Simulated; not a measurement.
# Molecular dynamics of C$_{4}$H$_{10}$F$_{3}$NSi (part 1 of 2)

The run: molecular dynamics of C$_{4}$H$_{10}$F$_{3}$NSi. Method and program: RKS revPBE-d3bjatm/6-31G*.

The geometry comes from this level: PBE0-D4/def2-TZVP. Figures and captions count atoms from 1; the log counts them from 0 in places.

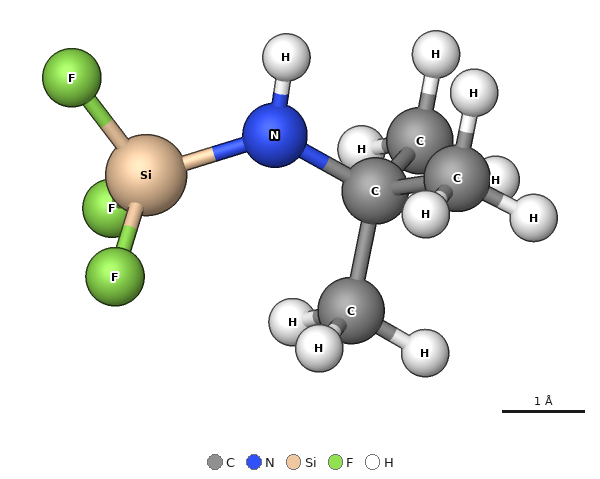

The structure as given in the input (ball-and-stick view, seen on its broad side). Bond lengths as drawn: C–C 1.52 to 1.53 Å, C–H 1.09 Å, C–N 1.47 Å, F–Si 1.58 Å, H–N 1.01 Å and N–Si 1.67 Å.

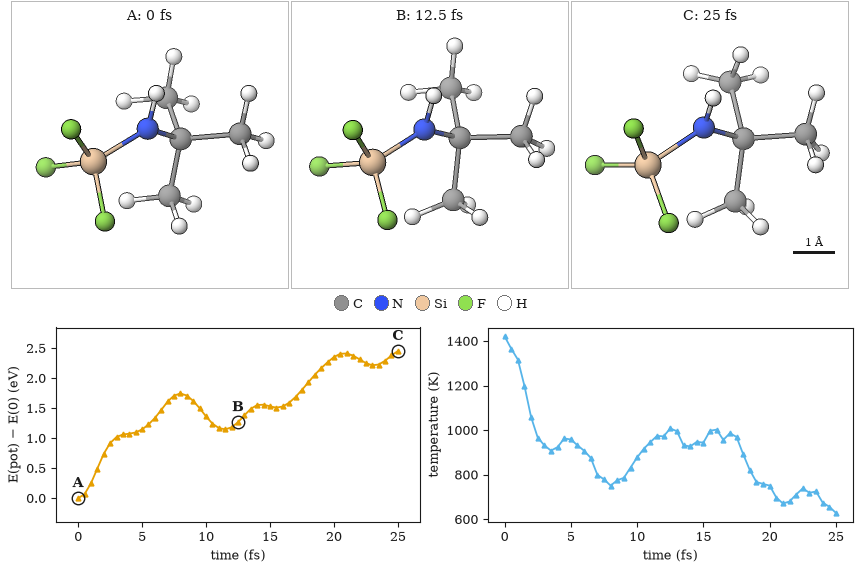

Frames of the molecular dynamics (ball-and-stick, seen at a tilt) above the curves, on which the letters mark them. The trajectory kept here has 51 frames over 25 fs. The temperature starts at 1421 K, ranges from 629 to 1421 K and averages 829 K over the second half. The potential energy ends 2.452 eV above its first value. After an unweighted best fit of the last frame on the first, the root-mean-square displacement is 0.42 Å, and H16 has moved furthest (0.95 Å).

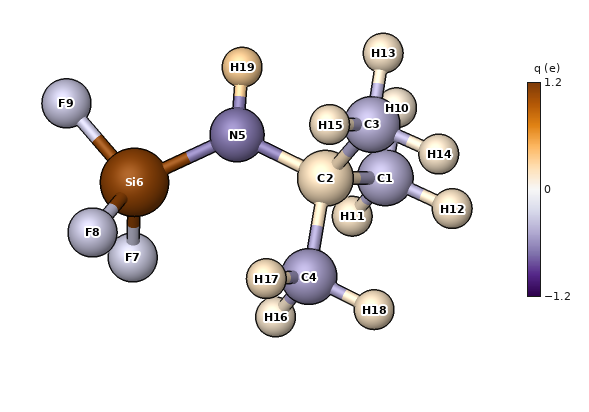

Mulliken charges, as the colour of each atom (ball-and-stick view, seen at a tilt; atoms are numbered from 1 in the order of the input). By element: C −0.54 to +0.20, N −0.69, Si +1.13, F −0.35 to −0.30 and H +0.13 to +0.33 e.

The input and output of the run follow.

**The input**
```yaml
crystal:
  periodic: [false, false, false]
  atoms:
    - {symbol: C, position_ang: [1.026953, -0.072718, -1.444196]}
    - {symbol: C, position_ang: [0.439172, -0.213465, -0.042365]}
    - {symbol: C, position_ang: [1.550086, -0.478855, 0.967363]}
    - {symbol: C, position_ang: [-0.564155, -1.359058, -0.015671]}
    - {symbol: N, position_ang: [-0.241639, 1.030365, 0.331432]}
    - {symbol: Si, position_ang: [-1.873895, 1.382755, 0.378901]}
    - {symbol: F, position_ang: [-2.648878, 1.105835, -0.970931]}
    - {symbol: F, position_ang: [-2.683267, 0.574710, 1.467145]}
    - {symbol: F, position_ang: [-2.019826, 2.917457, 0.712989]}
    - {symbol: H, position_ang: [1.734709, 0.759782, -1.484075]}
    - {symbol: H, position_ang: [0.236097, 0.118797, -2.172456]}
    - {symbol: H, position_ang: [1.558582, -0.980801, -1.739318]}
    - {symbol: H, position_ang: [2.270018, 0.344769, 0.976781]}
    - {symbol: H, position_ang: [2.093009, -1.392907, 0.716327]}
    - {symbol: H, position_ang: [1.137107, -0.582718, 1.972616]}
    - {symbol: H, position_ang: [-1.373966, -1.196841, -0.733128]}
    - {symbol: H, position_ang: [-0.996798, -1.481597, 0.979501]}
    - {symbol: H, position_ang: [-0.069924, -2.292697, -0.288901]}
    - {symbol: H, position_ang: [0.384715, 1.813185, 0.444489]}
basis:
  gaussian: {orbitals: "6-31G*"}
hamiltonian: {xc: {name: revPBE}, dispersion: d3bjatm}
md: {timestep: 0.5 fs, n_steps: 50, ensemble: nvt_langevin, temperature: 1500, initial_velocities: maxwell_boltzmann, friction: 0.01, seed: 179}
```

Launched with:
```bash
dft run in.yaml --threads 5 --pin off --events-out ev --progress --plain --max-ram 66560MiB --backend cpu
```

**What the program printed**
```
Functional definition: revPBE
  name "revPBE"
  cite "Zhang & Yang, Phys. Rev. Lett. 80, 890 (1998) doi:10.1103/PhysRevLett.80.890"
  cite "Perdew, Burke & Ernzerhof, Phys. Rev. Lett. 77, 3865 (1996) doi:10.1103/PhysRevLett.77.3865"
  parameter kappa = 1.245
  parameter beta = 0.06672455060314922
  exchange = pbe_x(kappa = kappa, mu = beta*pi^2/3)
  correlation = pbe_c(beta = beta)
1874 factors; their error is unknown
mean field evaluation 1: about -21811.7022 eV, gradient 9.1e1 eV
mean field evaluation 2: about -21785.6507 eV, gradient 1.4e2 eV
mean field evaluation 4: about -21828.2680 eV, gradient 7.9e0 eV
mean field evaluation 8: about -21828.3921 eV, gradient 1.6e-1 eV
mean field evaluation 16: about -21828.2583 eV, gradient 2.8e-3 eV
mean field -21828.25828452 eV, -802.1736962313 hartree, gradient 6.2e-5 eV, S^2 0.000000; 0 other end points of the search recorded, 0 dependent functions left out
the calculation of the forces begins
reference -21828.25833133 eV, -802.1736979516 hartree; 41, 41 occupied and 118, 118 virtual orbitals, 1874 factors
md step     0: t =     0.00 fs  T =  1421.1 K  F+E_penalty+E_count = -21829.49496480 eV  E_kin = 3.490020 eV  (30 SCF iters)
these checks for a lower state are left out or cut short: starts, cluster_reference, orbital_swaps, neighbouring_geometries, increment
1874 factors; their error is unknown
mean field -21828.19041323 eV, -802.1712020072 hartree, gradient 1.7e-5 eV, S^2 0.000000; 0 other end points of the search recorded, 0 dependent functions left out
the calculation of the forces begins
reference -21828.19046003 eV, -802.1712037272 hartree; 41, 41 occupied and 118, 118 virtual orbitals, 1874 factors
md step     1: t =     0.50 fs  T =  1365.7 K  F+E_penalty+E_count = -21829.42786098 eV  E_kin = 3.353989 eV  (30 SCF iters, 3 dispersion substeps)
[... from here on the SCF iterations and repeated set-up lines of each step are left out, up to the last step ...]
md step     2: t =     1.00 fs  T =  1316.7 K  F+E_penalty+E_count = -21829.24720893 eV  E_kin = 3.233803 eV  (30 SCF iters, 3 dispersion substeps)
md step     3: t =     1.50 fs  T =  1198.1 K  F+E_penalty+E_count = -21829.00103887 eV  E_kin = 2.942383 eV  (30 SCF iters, 3 dispersion substeps)
md step     4: t =     2.00 fs  T =  1058.3 K  F+E_penalty+E_count = -21828.75534556 eV  E_kin = 2.599155 eV  (30 SCF iters, 3 dispersion substeps)
md step     5: t =     2.50 fs  T =   966.6 K  F+E_penalty+E_count = -21828.57673335 eV  E_kin = 2.374027 eV  (30 SCF iters, 3 dispersion substeps)
md step     6: t =     3.00 fs  T =   931.7 K  F+E_penalty+E_count = -21828.47574939 eV  E_kin = 2.288288 eV  (30 SCF iters, 3 dispersion substeps)
md step     7: t =     3.50 fs  T =   908.0 K  F+E_penalty+E_count = -21828.43316854 eV  E_kin = 2.229974 eV  (29 SCF iters, 3 dispersion substeps)
md step     8: t =     4.00 fs  T =   924.2 K  F+E_penalty+E_count = -21828.42045299 eV  E_kin = 2.269730 eV  (30 SCF iters, 3 dispersion substeps)
md step     9: t =     4.50 fs  T =   962.7 K  F+E_penalty+E_count = -21828.39928527 eV  E_kin = 2.364273 eV  (29 SCF iters, 3 dispersion substeps)
md step    10: t =     5.00 fs  T =   958.1 K  F+E_penalty+E_count = -21828.34923367 eV  E_kin = 2.353029 eV  (30 SCF iters, 3 dispersion substeps)
md step    11: t =     5.50 fs  T =   932.0 K  F+E_penalty+E_count = -21828.26697089 eV  E_kin = 2.288854 eV  (30 SCF iters, 3 dispersion substeps)
md step    12: t =     6.00 fs  T =   907.6 K  F+E_penalty+E_count = -21828.15873312 eV  E_kin = 2.228947 eV  (30 SCF iters, 3 dispersion substeps)
md step    13: t =     6.50 fs  T =   875.8 K  F+E_penalty+E_count = -21828.02406405 eV  E_kin = 2.150956 eV  (29 SCF iters, 3 dispersion substeps)
md step    14: t =     7.00 fs  T =   799.6 K  F+E_penalty+E_count = -21827.88359866 eV  E_kin = 1.963789 eV  (30 SCF iters, 3 dispersion substeps)
md step    15: t =     7.50 fs  T =   778.9 K  F+E_penalty+E_count = -21827.78527424 eV  E_kin = 1.912969 eV  (30 SCF iters, 3 dispersion substeps)
md step    16: t =     8.00 fs  T =   751.2 K  F+E_penalty+E_count = -21827.75014276 eV  E_kin = 1.844864 eV  (30 SCF iters, 3 dispersion substeps)
md step    17: t =     8.50 fs  T =   774.9 K  F+E_penalty+E_count = -21827.78486731 eV  E_kin = 1.903219 eV  (30 SCF iters, 3 dispersion substeps)
md step    18: t =     9.00 fs  T =   786.1 K  F+E_penalty+E_count = -21827.87513654 eV  E_kin = 1.930531 eV  (30 SCF iters, 3 dispersion substeps)
md step    19: t =     9.50 fs  T =   832.1 K  F+E_penalty+E_count = -21827.99557781 eV  E_kin = 2.043510 eV  (30 SCF iters, 3 dispersion substeps)
md step    20: t =    10.00 fs  T =   877.4 K  F+E_penalty+E_count = -21828.13306177 eV  E_kin = 2.154917 eV  (32 SCF iters, 3 dispersion substeps)
md step    21: t =    10.50 fs  T =   916.1 K  F+E_penalty+E_count = -21828.25207496 eV  E_kin = 2.249870 eV  (30 SCF iters, 3 dispersion substeps)
md step    22: t =    11.00 fs  T =   946.4 K  F+E_penalty+E_count = -21828.32623484 eV  E_kin = 2.324361 eV  (30 SCF iters, 3 dispersion substeps)
md step    23: t =    11.50 fs  T =   974.1 K  F+E_penalty+E_count = -21828.34809222 eV  E_kin = 2.392323 eV  (30 SCF iters, 3 dispersion substeps)
md step    24: t =    12.00 fs  T =   972.3 K  F+E_penalty+E_count = -21828.31365445 eV  E_kin = 2.387879 eV  (30 SCF iters, 3 dispersion substeps)
md step    25: t =    12.50 fs  T =  1007.5 K  F+E_penalty+E_count = -21828.22959833 eV  E_kin = 2.474423 eV  (30 SCF iters, 3 dispersion substeps)
md step    26: t =    13.00 fs  T =   995.3 K  F+E_penalty+E_count = -21828.11446350 eV  E_kin = 2.444504 eV  (30 SCF iters, 3 dispersion substeps)
md step    27: t =    13.50 fs  T =   932.1 K  F+E_penalty+E_count = -21828.00545534 eV  E_kin = 2.289061 eV  (30 SCF iters, 3 dispersion substeps)
md step    28: t =    14.00 fs  T =   926.9 K  F+E_penalty+E_count = -21827.94262967 eV  E_kin = 2.276289 eV  (30 SCF iters, 3 dispersion substeps)
md step    29: t =    14.50 fs  T =   947.5 K  F+E_penalty+E_count = -21827.93722052 eV  E_kin = 2.326917 eV  (30 SCF iters, 3 dispersion substeps)
md step    30: t =    15.00 fs  T =   943.9 K  F+E_penalty+E_count = -21827.96422380 eV  E_kin = 2.318204 eV  (30 SCF iters, 3 dispersion substeps)
md step    31: t =    15.50 fs  T =   997.2 K  F+E_penalty+E_count = -21827.98656883 eV  E_kin = 2.449098 eV  (30 SCF iters, 3 dispersion substeps)
md step    32: t =    16.00 fs  T =  1002.3 K  F+E_penalty+E_count = -21827.96686978 eV  E_kin = 2.461705 eV  (30 SCF iters, 3 dispersion substeps)
md step    33: t =    16.50 fs  T =   956.2 K  F+E_penalty+E_count = -21827.90341641 eV  E_kin = 2.348404 eV  (30 SCF iters, 3 dispersion substeps)
md step    34: t =    17.00 fs  T =   986.2 K  F+E_penalty+E_count = -21827.80800284 eV  E_kin = 2.421983 eV  (30 SCF iters, 3 dispersion substeps)
md step    35: t =    17.50 fs  T =   969.6 K  F+E_penalty+E_count = -21827.69022483 eV  E_kin = 2.381400 eV  (30 SCF iters, 3 dispersion substeps)
md step    36: t =    18.00 fs  T =   892.2 K  F+E_penalty+E_count = -21827.56420970 eV  E_kin = 2.191169 eV  (30 SCF iters, 3 dispersion substeps)
md step    37: t =    18.50 fs  T =   820.9 K  F+E_penalty+E_count = -21827.43982293 eV  E_kin = 2.016162 eV  (30 SCF iters, 3 dispersion substeps)
md step    38: t =    19.00 fs  T =   767.4 K  F+E_penalty+E_count = -21827.32887249 eV  E_kin = 1.884632 eV  (30 SCF iters, 3 dispersion substeps)
md step    39: t =    19.50 fs  T =   758.7 K  F+E_penalty+E_count = -21827.23045904 eV  E_kin = 1.863201 eV  (30 SCF iters, 3 dispersion substeps)
md step    40: t =    20.00 fs  T =   750.9 K  F+E_penalty+E_count = -21827.14274300 eV  E_kin = 1.844146 eV  (30 SCF iters, 3 dispersion substeps)
md step    41: t =    20.50 fs  T =   697.7 K  F+E_penalty+E_count = -21827.08864479 eV  E_kin = 1.713438 eV  (31 SCF iters, 3 dispersion substeps)
md step    42: t =    21.00 fs  T =   670.8 K  F+E_penalty+E_count = -21827.08357236 eV  E_kin = 1.647547 eV  (32 SCF iters, 3 dispersion substeps)
md step    43: t =    21.50 fs  T =   679.8 K  F+E_penalty+E_count = -21827.11835382 eV  E_kin = 1.669494 eV  (31 SCF iters, 3 dispersion substeps)
md step    44: t =    22.00 fs  T =   711.2 K  F+E_penalty+E_count = -21827.18091151 eV  E_kin = 1.746578 eV  (31 SCF iters, 3 dispersion substeps)
md step    45: t =    22.50 fs  T =   738.7 K  F+E_penalty+E_count = -21827.24414023 eV  E_kin = 1.814229 eV  (31 SCF iters, 3 dispersion substeps)
md step    46: t =    23.00 fs  T =   718.8 K  F+E_penalty+E_count = -21827.28049281 eV  E_kin = 1.765360 eV  (31 SCF iters, 3 dispersion substeps)
md step    47: t =    23.50 fs  T =   724.8 K  F+E_penalty+E_count = -21827.26762148 eV  E_kin = 1.780087 eV  (31 SCF iters, 3 dispersion substeps)
md step    48: t =    24.00 fs  T =   674.8 K  F+E_penalty+E_count = -21827.20465724 eV  E_kin = 1.657151 eV  (31 SCF iters, 3 dispersion substeps)
```

Time and hardware: the run behind this (19 atoms in its input) took 89 s of wall time on 5 threads of AMD EPYC 7R13. The host was shared with other jobs. The program was a development build.
